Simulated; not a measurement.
# Which transitions make the dielectric constant of MgTe?

MgTe, cubic, space group F4̄3m (No. 216); a = 6.464 Å. The program computed the response with PBE, for independent particles, on a mesh of 10 × 10 × 10 k-points, with Gaussian lines of 0.17 eV full width.

By the Kramers–Kronig relation, ε₂ at all energies fixes ε₁ at zero, which with the ions held still is ε∞.

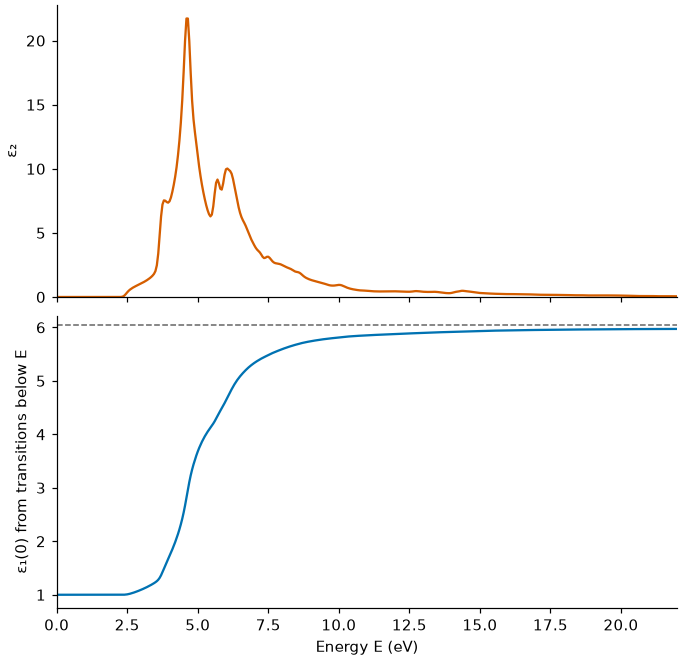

The lower curve adds up the transitions by ε₁(0) = 1 + (2/π) ∫ ε₂(E)/E dE, from zero to the energy on the axis. The dashed line marks where the run's own curve of ε₁ starts, 6.05. Half of what exceeds 1 is reached at 4.9 eV; transitions above 8 eV add 0.46. The integral ends at 5.97, so a small part comes from transitions beyond the plot. Weighted with E instead of 1/E, the same integral counts electrons: up to 22 eV it comes to 8.2 electrons for each MgTe.

Local fields, left out here, as a rule lower ε∞. Excitons are missing, so measured absorption is stronger near its onset. PBE as a rule gives too small a gap, while the missing spin–orbit coupling, sizeable for Te, as a rule widens it. This is not the usual form of MgTe, which has the space group P6₃mc.

Run time: 11 s on 4 threads of Arm Neoverse V2, shared host (SCF and optical response, PBE, MgTe, 2 atoms, k-mesh 6×6×6, cutoff 420 eV, dense mesh 10×10×10).
